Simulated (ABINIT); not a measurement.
## Band-structure run of Ag (part 1 of 3)

- system: Ag (Im-3m, 1 atom in the cell)
- method: Kohn-Sham DFT of a periodic cell, PBEsol, PseudoDojo NC SR PBEsol v0.4.1 standard, no spin polarisation (ABINIT 10.8.3)

The structure derives from a Materials Project entry.

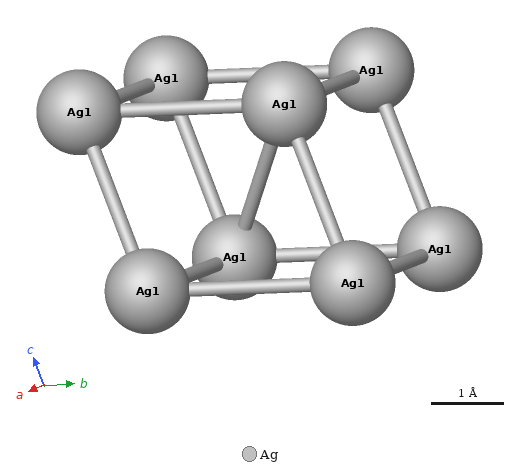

Figure 1. The structure as given in the input (ball-and-stick view of the cell of the calculation, seen at an oblique angle; atoms are numbered from 1 in the order of the input). An atom can appear more than once, as a periodic image.

Input file:
```
ndtset 2

pp_dirpath "./"
pseudos "Ag.upf"

acell 5.4191238562 5.4191238562 5.4191238562
rprim
    -0.5773502692     0.5773502692     0.5773502692
     0.5773502692    -0.5773502692     0.5773502692
     0.5773502692     0.5773502692    -0.5773502692
ntypat 1
znucl 47
natom 1
typat 1
xred
     0.0000000000     0.0000000000     0.0000000000

ecut 41.0

ixc -116133

occopt 3
tsmear 0.00183747

nstep 100

iomode 3
prtwf 0
prteig 0
prtebands 0
enunit 1
prtden1 1
prtvha1 1
prtvclmb1 1
prtpot1 1
prtelf1 1

kptopt1 1
ngkpt1 11 11 11
nshiftk1 1
shiftk1 0.0 0.0 0.0
nband1 14
tolvrs1 1.0e-10

iscf2 -2
getden2 1
nband2 20
nbdbuf2 4
tolwfr2 1.0e-11
kptopt2 -5
ndivsm2 5
prteig2 1
kptbounds2
     0.0000000000     0.0000000000     0.0000000000
     0.5000000000    -0.5000000000     0.5000000000
     0.0000000000     0.0000000000     0.5000000000
     0.0000000000     0.0000000000     0.0000000000
     0.2500000000     0.2500000000     0.2500000000
     0.5000000000    -0.5000000000     0.5000000000
```

Hardware: 1 thread of Arm Neoverse V2, 24 GiB of memory available, shared host.

Launched with:
```bash
abinit run.abi > log 2>&1
```

Log:
```
.Version 10.8.3 of ABINIT
 DATASET    1 : space group Im -3 m (#229); Bravais cI (body-center cubic)
================================================================================
 Values of the parameters that define the memory need for DATASET  1.
     intxc =       0    ionmov =       0      iscf =       7    lmnmax =       6
     lnmax =       6     mgfft =      32  mpssoang =       3    mqgrid =    3001
     natom =       1  nloc_mem =       1    nspden =       1   nspinor =       1
    nsppol =       1      nsym =      48    n1xccc =    2501    ntypat =       1
    occopt =       3   xclevel =       2
       mpw =        1549          nfft =       32768          nkpt =          56
================================================================================
================================================================================

 DATASET    2 : space group Im -3 m (#229); Bravais cI (body-center cubic)
================================================================================
 Values of the parameters that define the memory need for DATASET  2.
     intxc =       0    ionmov =       0      iscf =      -2    lmnmax =       6
     lnmax =       6     mgfft =      32  mpssoang =       3    mqgrid =    3001
     natom =       1  nloc_mem =       1    nspden =       1   nspinor =       1
    nsppol =       1      nsym =      48    n1xccc =    2501    ntypat =       1
    occopt =       3   xclevel =       2
       mpw =        1566          nfft =       32768          nkpt =          30
================================================================================
================================================================================

--------------------------------------------------------------------------------
------------- Echo of variables that govern the present computation ------------
--------------------------------------------------------------------------------
 -outvars: echo values of preprocessed input variables --------
            acell      5.4191238562E+00  5.4191238562E+00  5.4191238562E+00 Bohr
              amu      1.07868200E+02
             ecut      4.10000000E+01 Hartree
           enunit           1
           getden1          0
           getden2          1
             iscf1          7
             iscf2         -2
                       outvar_i_n : Printing only first  50 k-points.
              ixc     -116133
           jdtset        1    2
                       outvar_i_n : Printing only first  50 k-points.
           kptopt1          1
           kptopt2         -5
         kptrlatt       11    0    0      0   11    0      0    0   11
          kptrlen1     5.96103624E+01
          kptrlen2     3.00000000E+01
            natom           1
            nband1         14
            nband2         20
           nbdbuf1          0
           nbdbuf2          4
           ndtset           2
           ndivsm1          0
           ndivsm2          5
            ngfft          32      32      32
             nkpt1         56
             nkpt2         30
            nstep         100
             nsym          48
           ntypat           1
                       prtocc : prtvol=0, do not print more k-points.
           occopt           3
        prtebands           0
           prteig1          0
           prteig2          1
           prtelf1          1
           prtelf2          0
           prtpot1          1
           prtpot2          0
         prtvclmb1          1
         prtvclmb2          0
           prtvha1          1
           prtvha2          0
            prtwf           0
            rprim     -5.7735026920E-01  5.7735026920E-01  5.7735026920E-01
                       5.7735026920E-01 -5.7735026920E-01  5.7735026920E-01
                       5.7735026920E-01  5.7735026920E-01 -5.7735026920E-01
           shiftk1     0.00000000E+00  0.00000000E+00  0.00000000E+00
           shiftk2     5.00000000E-01  5.00000000E-01  5.00000000E-01
          spgroup         229
           tolvrs1     1.00000000E-10
           tolvrs2     0.00000000E+00
           tolwfr1     0.00000000E+00
           tolwfr2     1.00000000E-11
           tsmear      1.83747000E-03 Hartree
            typat      1
                       outvars : Printing only first  50 k-points.
            znucl       47.00000

================================================================================

 chkinp: Checking input parameters for consistency, jdtset=   1.

 chkinp: Checking input parameters for consistency, jdtset=   2.

================================================================================
== DATASET  1 ==================================================================

--- !DatasetInfo
iteration_state: {dtset: 1, }
dimensions: {natom: 1, nkpt: 56, mband: 14, nsppol: 1, nspinor: 1, nspden: 1, mpw: 1549, }
cutoff_energies: {ecut:  41.0, pawecutdg:  -1.0, }
electrons: {nelect:   1.90000000E+01, charge:   0.00000000E+00, occopt:   3.00000000E+00, tsmear:   1.83747000E-03, }
meta: {optdriver: 0, ionmov: 0, optcell: 0, iscf: 7, paral_kgb: 0, }
...

 Real(R)+Recip(G) space primitive vectors, cartesian coordinates (Bohr,Bohr^-1):
 R(1)= -3.1287326  3.1287326  3.1287326  G(1)=  0.0000000  0.1598091  0.1598091
 R(2)=  3.1287326 -3.1287326  3.1287326  G(2)=  0.1598091  0.0000000  0.1598091
 R(3)=  3.1287326  3.1287326 -3.1287326  G(3)=  0.1598091  0.1598091  0.0000000
 Unit cell volume ucvol=  1.2250825E+02 bohr^3
 Angles (23,13,12)=  1.09471221E+02  1.09471221E+02  1.09471221E+02 degrees

 getcut: wavevector=  0.0000  0.0000  0.0000  ngfft=  32  32  32
         ecut(hartree)=     41.000   => boxcut(ratio)=   2.05063

--- Pseudopotential description ------------------------------------------------
- pspini: atom type   1  psp file is ./Ag.upf
12 -116133 2 -1 1538                          pspcod,pspxc,lmax,lloc,mmax
     nproj     2     2     2

   5.25270417E+02                                ecore*ucvol(ha*bohr**3)
--------------------------------------------------------------------------------

================================================================================

--- !BeginCycle
iteration_state: {dtset: 1, }
solver: {iscf: 7, nstep: 100, nline: 4, wfoptalg: 0, }
tolerances: {tolvrs: 1.00E-10, }
...

     iter   Etot(hartree)      deltaE(h)  residm     vres2
 ETOT  1  -154.83638408741    -1.548E+02 1.702E-01 5.597E+01
 ETOT  2  -154.88124528644    -4.486E-02 4.528E-02 5.243E+01
 ETOT  3  -154.89586562390    -1.462E-02 4.053E-03 2.793E-01
 ETOT  4  -154.89595357228    -8.795E-05 1.585E-03 8.362E-04
 ETOT  5  -154.89595379902    -2.267E-07 2.600E-04 2.114E-05
 ETOT  6  -154.89595380537    -6.349E-09 4.934E-04 8.786E-08
 ETOT  7  -154.89595380538    -1.623E-11 7.090E-05 4.196E-11

 At SCF step    7       vres2   =  4.20E-11 < tolvrs=  1.00E-10 =>converged.

 Compute ELF
--------------------------------------------------------------------------------

 Compute kinetic energy density

 Compute gradient of the electron density
 Electron Localization Function (ELF) [min:0;max:1]
)     Maximum=    7.8272E-01  at reduced coord.    0.0000    0.8438    0.8438
)     Minimum=    2.4943E-04  at reduced coord.    0.0000    0.0000    0.0000
   Integrated=    3.0869E+01

--------------------------------------------------------------------------------
 End of ELF section

 Cartesian components of stress tensor (hartree/bohr^3)
  sigma(1 1)=  2.54334534E-04  sigma(3 2)=  0.00000000E+00
  sigma(2 2)=  2.54334534E-04  sigma(3 1)=  0.00000000E+00
  sigma(3 3)=  2.54334534E-04  sigma(2 1)=  0.00000000E+00

--- !ResultsGS
iteration_state: {dtset: 1, }
comment   : Summary of ground state results
lattice_vectors:
- [ -3.1287326,   3.1287326,   3.1287326, ]
- [  3.1287326,  -3.1287326,   3.1287326, ]
- [  3.1287326,   3.1287326,  -3.1287326, ]
lattice_lengths: [   5.41912,    5.41912,    5.41912, ]
lattice_angles: [109.471, 109.471, 109.471, ] # degrees, (23, 13, 12)
lattice_volume:   1.2250825E+02
convergence: {deltae: -1.623E-11, res2:  4.196E-11, residm:  7.090E-05, diffor: null, }
etotal    :  -1.54895954E+02
entropy   :   0.00000000E+00
fermie    :   3.55861907E-01
cartesian_stress_tensor: # hartree/bohr^3
- [  2.54334534E-04,   0.00000000E+00,   0.00000000E+00, ]
- [  0.00000000E+00,   2.54334534E-04,   0.00000000E+00, ]
- [  0.00000000E+00,   0.00000000E+00,   2.54334534E-04, ]
pressure_GPa:  -7.4828E+00
xred      :
- [  0.0000E+00,   0.0000E+00,   0.0000E+00, Ag]
cartesian_forces: # hartree/bohr
- [ -0.00000000E+00,  -0.00000000E+00,  -0.00000000E+00, ]
force_length_stats: {min:   0.00000000E+00, max:   0.00000000E+00, mean:   0.00000000E+00, }
...

 Integrated electronic density in atomic spheres:
 ------------------------------------------------
 Atom  Sphere_radius  Integrated_density
    1        2.00000         16.28441400
================================================================================

 ----iterations are completed or convergence reached----

 Mean square residual over all n,k,spin=   15.174E-08; max=  70.902E-06
 reduced coordinates (array xred) for    1 atoms
       0.000000000000      0.000000000000      0.000000000000
 rms dE/dt=  0.0000E+00; max dE/dt=  0.0000E+00; dE/dt below (all hartree)
    1       0.000000000000      0.000000000000      0.000000000000

 cartesian coordinates (angstrom) at end:
    1      0.00000000000000     0.00000000000000     0.00000000000000

 cartesian forces (hartree/bohr) at end:
    1     -0.00000000000000    -0.00000000000000    -0.00000000000000
 frms,max,avg= 0.0000000E+00 0.0000000E+00   0.000E+00  0.000E+00  0.000E+00 h/b

 cartesian forces (eV/Angstrom) at end:
    1     -0.00000000000000    -0.00000000000000    -0.00000000000000
 frms,max,avg= 0.0000000E+00 0.0000000E+00   0.000E+00  0.000E+00  0.000E+00 e/A
 length scales=  5.419123856200  5.419123856200  5.419123856200 bohr
              =  2.867676845816  2.867676845816  2.867676845816 angstroms
 Fermi (or HOMO) energy (eV) =   9.68350   Average Vxc (eV)= -12.53316
 Eigenvalues (   eV  ) for nkpt=  56  k points:
 kpt#   1, nband= 14, wtk=  0.00075, kpt=  0.0000  0.0000  0.0000 (reduced coord)
 -81.99779  -45.42537  -45.42537  -45.42537    2.33253    5.08017    5.08017    5.08017
   6.30282    6.30282   27.56951   27.56951   27.56951   32.81522
 prteigrs : prtvol=0 or 1, do not print more k-points.

--- !EnergyTerms
iteration_state     : {dtset: 1, }
comment             : Components of total free energy in Hartree
kinetic             :  5.28709750095357E+01
hartree             :  3.67528825654316E+01
xc                  : -2.29878525592494E+01
Ewald energy        : -1.04975675138224E+02
psp_core            :  4.28763296571164E+00
local_psp           : -1.18783013377773E+02
non_local_psp       : -2.06077450258710E+00
internal            : -1.54895825037154E+02
'-kT*entropy'       : -1.28768229912722E-04
total_energy        : -1.54895953805384E+02
total_energy_eV     : -4.21493362693794E+03
band_energy         : -1.37829275077227E+01
...

 Cartesian components of stress tensor (hartree/bohr^3)
  sigma(1 1)=  2.54334534E-04  sigma(3 2)=  0.00000000E+00
  sigma(2 2)=  2.54334534E-04  sigma(3 1)=  0.00000000E+00
  sigma(3 3)=  2.54334534E-04  sigma(2 1)=  0.00000000E+00

-Cartesian components of stress tensor (GPa)         [Pressure= -7.4828E+00 GPa]
- sigma(1 1)=  7.48278032E+00  sigma(3 2)=  0.00000000E+00
- sigma(2 2)=  7.48278032E+00  sigma(3 1)=  0.00000000E+00
- sigma(3 3)=  7.48278032E+00  sigma(2 1)=  0.00000000E+00

================================================================================
== DATASET  2 ==================================================================

--- !DatasetInfo
iteration_state: {dtset: 2, }
dimensions: {natom: 1, nkpt: 30, mband: 20, nsppol: 1, nspinor: 1, nspden: 1, mpw: 1566, }
cutoff_energies: {ecut:  41.0, pawecutdg:  -1.0, }
electrons: {nelect:   1.90000000E+01, charge:   0.00000000E+00, occopt:   3.00000000E+00, tsmear:   1.83747000E-03, }
meta: {optdriver: 0, ionmov: 0, optcell: 0, iscf: -2, paral_kgb: 0, }
...

 mkfilename : getden/=0, take file _DEN from output of DATASET   1.
```

Time and hardware: the PBEsol band structure behind this needed 27 s of wall time on one thread of Arm Neoverse V2. The machine was shared with other jobs, which can slow a run.
